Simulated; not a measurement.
# O_i (4-fold void) in SnO2 (P4_2/mnm), charge −2, part 2 of 2

Aim: the structure, spin and electronic states of O_i (4-fold void) in SnO2 (P4_2/mnm) with charge −2. The model is a cell of 72 host atoms with 1 O put in.

Plane-wave PAW DFT, r2SCAN; relaxation and single points of a defect supercell at fixed charge in a uniform background.

So far: Starting point; Relaxing the atoms, r2SCAN.

## (3) Levels and charges at this geometry

Level of this step: plane-wave PAW DFT, r2SCAN; single point of a charged defect supercell on the structure relaxed with r2SCAN; PAW set soft_1.

Defect states can disperse in a cell of this size, so the energy is taken again at a 2×2×2 shifted mesh, on the relaxed structure. This run also reports how far each state near the gap is spread.

The sampling is now a 2×2×2 shifted mesh.

The input, qm2.point/input.yaml:

```yaml
crystal:
  checkpoint: "../qm2.relax.run"
  host: checkpoint
total_charge: -2
basis:
  ecutwfc: 500
  xc_grid: 2
hamiltonian:
  xc: r2scan
  pseudopotentials: { kind: paw, paw: { folder: soft_1 } }
kpoints:
  mp_grid: { grid: [2, 2, 2], shift: [0.5, 0.5, 0.5] }
scf:
  occupations: { method: fermi_dirac, width: 0.01 }
  max_iter: 80
output:
  forces: true
  eigenvalues: true
  charged_corrections:
    epsilon: [4.6, 4.6, 4.91]
    static_epsilon: [13.48, 13.48, 10.42]
    defect_position: [0.0, 0.25, 0.75]
  eigenstates: { localisation: true }
  populations: true
checkpoint:
  read: "../qm2.relax.run"
  write: "../qm2.point.run"
  compress: false
  write_wavefunctions: false
  write_every: 100000
```

Launch:

```
$ dft run input.yaml --threads 4 --pin off --max-ram 15073MiB --backend cpu --events-out ev --progress --plain --runs-dir out
```

Numbers of over 12 decimals in the logs are rounded to 6 here.

Output:

```text
[...]
crystal.checkpoint: the structure is that of <dir>, a `relax` run, at its step 13: its result, under r2scan at a charge of -2 e; 73 atoms read, 0 with a starting moment; crystal.structure_sha256 for this input is
[...]
Crystal: 73 atoms, lattice volume = 869.415 Å³
Basis set: ecut = 500 eV, 22119 PW (Γ), exchange–correlation on 144×144×144 points (8 copies of the dense FFT grid, shifted against one another)
Bands: 389, of which v1, the nominal top of the filled ones, is band 316 counted from 1 (315 counted from 0)
Symmetry: 1 space group operations
[...]
k-points: 4 of 8 (time reversal used)
[...]
Stability of the state it starts from, as read at its close in the unpolarized treatment: not read negative (Ritz values of 1 − χ₀K, real part plus size of imaginary part, from 0.98 to 1.0, by its mixing steps under no symmetry)
[...]
SCF iter   5: F=-172771.986498 eV  HF=-172771.986499 eV  |F-HF|=3.01e-8  |Δ(HF+E_count)|=   7.24e-8  Δρ=2.87e-6  dr2=5.41e-8  dr2_τ=6.79e-9  ethr=1.58e-11  ⟨swp⟩=8.2  Hψ=5972  notcnv=0
SCF 1 converged in 5 iterations: F = -172771.986498 eV  dr2 = 5.41e-8
[...]
SCF converged after 5 iterations
Free energy (F): -172771.986498 eV
[...]
Internal energy: -172771.986498 eV  (E = F + TS)
E sigma→0 (E₀):  -172771.986498 eV
Fermi energy:    10.971006 eV
[...]
--- Forces (eV/Å), atoms counted from 1 ---
  atom   1  Sn    -0.00083142     0.00219308     0.00154594
  atom   2  Sn     0.00458606     0.00265832    -0.00047336
  [... 2 atoms left out ...]
  atom   5  O      0.00018852    -0.00158669     0.00168182
  [... 7 atoms left out ...]
  atom  13  Sn    -0.00016011     0.00045806    -0.00008363
  atom  14  Sn    -0.00222323    -0.00593506    -0.00501734
  atom  15  O      0.00843244     0.00307678    -0.00202265
  [... 1 atom left out ...]
  atom  17  O     -0.00236332     0.00790168    -0.00161988
  [... 14 atoms left out ...]
  atom  32  Sn     0.00298765     0.00062506     0.00447861
  [... 16 atoms left out ...]
  atom  49  Sn     0.00353746    -0.00060949    -0.00479059
  [... 2 atoms left out ...]
  atom  52  O     -0.00065124    -0.00156059     0.00729767
  [... 1 atom left out ...]
  atom  54  O      0.00231264    -0.00296603     0.00710115
  [... 18 atoms left out ...]
  atom  73  O     -0.00729261     0.00264925    -0.00390393
  max |Σ_I F_I| component: 1.79e-3 eV/Å
[...]
F Makov-Payne    = n/a  (the rows are of the electrons' constant alone; dft place-levels tells what screens the charge)
[...]
--- Band table (eV) ---
[...]
[... further k-points left out ...]
--- Löwdin populations: 73 sites ---
  site symbol       q [e]
     0     Sn     12.1643
     1     Sn     12.1732
  [... 2 atoms left out ...]
     4      O      6.8667
  [... 7 atoms left out ...]
    12     Sn     12.1790
    13     Sn     12.2030
    14      O      6.8474
  [... 1 atom left out ...]
    16      O      6.8457
  [... 14 atoms left out ...]
    31     Sn     12.2157
  [... 16 atoms left out ...]
    48     Sn     12.2147
  [... 2 atoms left out ...]
    51      O      6.8525
  [... 1 atom left out ...]
    53      O      6.8501
  [... 18 atoms left out ...]
    72      O      6.8880
  spilling = 0.005156 (of n_electrons = 632.000000)
```

The job ended after 2.5 min (4 threads of Arm Neoverse V2, shared host; peak memory 7.3 GiB).

In the SCF lines HF is the Harris–Foulkes energy and dr2 the Hartree energy of the density residual, in eV; the loop may stop once dr2 is under the threshold and the program's other checks hold. Hψ counts applications of the Hamiltonian.

Under r2SCAN at a 2×2×2 shifted mesh the largest force component on this structure is 0.01 eV/Å.

States next to the filling edge at the first k-point, on the run's own zero (eigenstates.tsv). The participation number counts the atoms that a state is spread over, of 73; bands count from 0.

| spin | band | energy (eV) | occupation | participation | largest share on | share |
| --- | --- | --- | --- | --- | --- | --- |
| both | 310 | 8.637 | 2.00 | 23.5 | O35 | 0.12 |
| both | 311 | 8.762 | 2.00 | 13.4 | O51 | 0.17 |
| both | 312 | 8.897 | 2.00 | 23.1 | O35 | 0.14 |
| both | 313 | 9.323 | 2.00 | 4.5 | O73 | 0.43 |
| both | 314 | 9.549 | 2.00 | 4.5 | O73 | 0.35 |
| both | 315 | 10.044 | 2.00 | 3.2 | O73 | 0.47 |
| both | 316 | 11.901 | 0.00 | 70.4 | Sn67 | 0.02 |
| both | 317 | 13.402 | 0.00 | 48.8 | Sn32 | 0.04 |
| both | 318 | 13.431 | 0.00 | 49.8 | Sn14 | 0.04 |
| both | 319 | 13.617 | 0.00 | 69.9 | Sn19 | 0.02 |
| both | 320 | 14.114 | 0.00 | 61.6 | Sn31 | 0.03 |

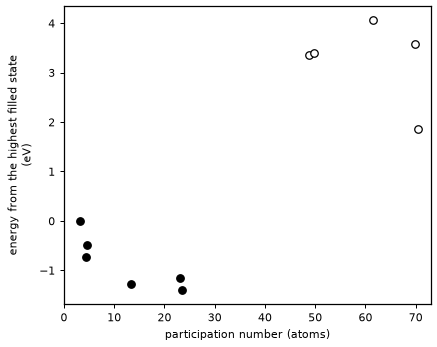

States next to the filling edge at the first k-point: energy against spread. Filled marks are occupied, open marks empty.

Under r2SCAN at the first k-point of a 2×2×2 shifted mesh, the highest filled state is spread over 3 of 73 atoms, and the lowest empty one, 1.86 eV above it, is spread over 70 of 73 atoms.

Valence electrons by atom (Löwdin), nearest atoms first, with the excess over far atoms of the same element, which can also hold differences between inequivalent host sites (the log counts sites from 0):

| atom | distance from the centre (Å) | electrons | excess |
| --- | --- | --- | --- |
| O73 | 0.31 | 6.888 | 0.016 |
| Sn14 | 2.25 | 12.203 | 0.036 |
| Sn32 | 2.26 | 12.216 | 0.049 |
| O15 | 2.27 | 6.847 | -0.025 |
| O17 | 2.28 | 6.846 | -0.027 |
| Sn49 | 2.31 | 12.215 | 0.048 |
| Sn13 | 2.47 | 12.179 | 0.012 |
| O52 | 2.48 | 6.853 | -0.020 |

From the caveats of place-levels on the r2SCAN run of this state at a 2×2×2 shifted mesh, each cut to its opening words:

- charge −2: it parts from the run at its places by a charge that spreads by about 2.5 Å along one vector (1.6 Å or more is wide), by its potential at epsilon [4.6, 4.6, [...]
- charge −2: its alignment with the host at atomic sites is doubtful: the mean over the far sites moves by -0.0574 eV from their farther parts to their nearer, more than [...]
- charge −2: its displacements don't fall off away from the defect: farther atoms stand 0.064 Å off the host's places

## (4) Summary of results

```
charge                                                                 : −2
total moment                                                           : none, the run has no spin polarisation
energy gained in the first finished relaxation of this state as set up : 8.54 eV, from the start as set up
largest displacement from the places given at the start                : 0.74 Å
neighbours of O73                                                      : Sn 2.09, Sn 2.21, Sn 2.25, O 2.38, O 2.39, O 2.47, O 2.49 Å
highest filled state at the first k-point                              : spread over 3 of 73 atoms
lowest empty state at the first k-point                                : 1.86 eV above it, spread over 70 of 73 atoms
```

What this shows: At charge −2 the cell relaxes by 8.54 eV from its start (a figure that depends in part on that start) in its first finished relaxation; after the last one (r2SCAN) atoms stand up to 0.74 Å from the places given at the start; at the first k-point the highest filled state is spread over 3 of 73 atoms and the lowest empty one lies 1.86 eV above it. place-levels (r2SCAN) holds charge −2 at 0 μB (lowest) and 2 μB (0.85 eV over the lowest), and puts (−1/−2) at 2.30 eV (no change of the lowest state) above the valence top, with a gap of 1.80 eV. The energy fell by 8.541 eV from the randomly displaced start; against the sites as typed, O54 ends farthest off, by 0.74 Å, once the mean shift is taken out. Against a neutral run at the same places, place-levels reads the difference in charge as wide (2.49 Å where it is widest against the cell, wide from 1.65 Å); the carrier so read can be that of either run. Keep in mind: r2SCAN makes the gap too small and tends to spread out bound carriers; spin–orbit coupling, which can matter with heavy atoms, is left out.

[Logs are printed without paths, hosts, clocks, repeated set-up lines and the standing remarks that a program may print on its own settings, such as how far it seeks lower states.]

[Hosts, paths, dates, database ids (printed as entryN), source tags and the programs' standing remarks are cut or masked in the printed files.]

[A defect's name tells the site on which it was built; relaxed atoms can leave that site.]

[For some hosts the program warned that the k-mesh of the response run may be too coarse for force constants and the static dielectric constant; such warnings are not shown here.]
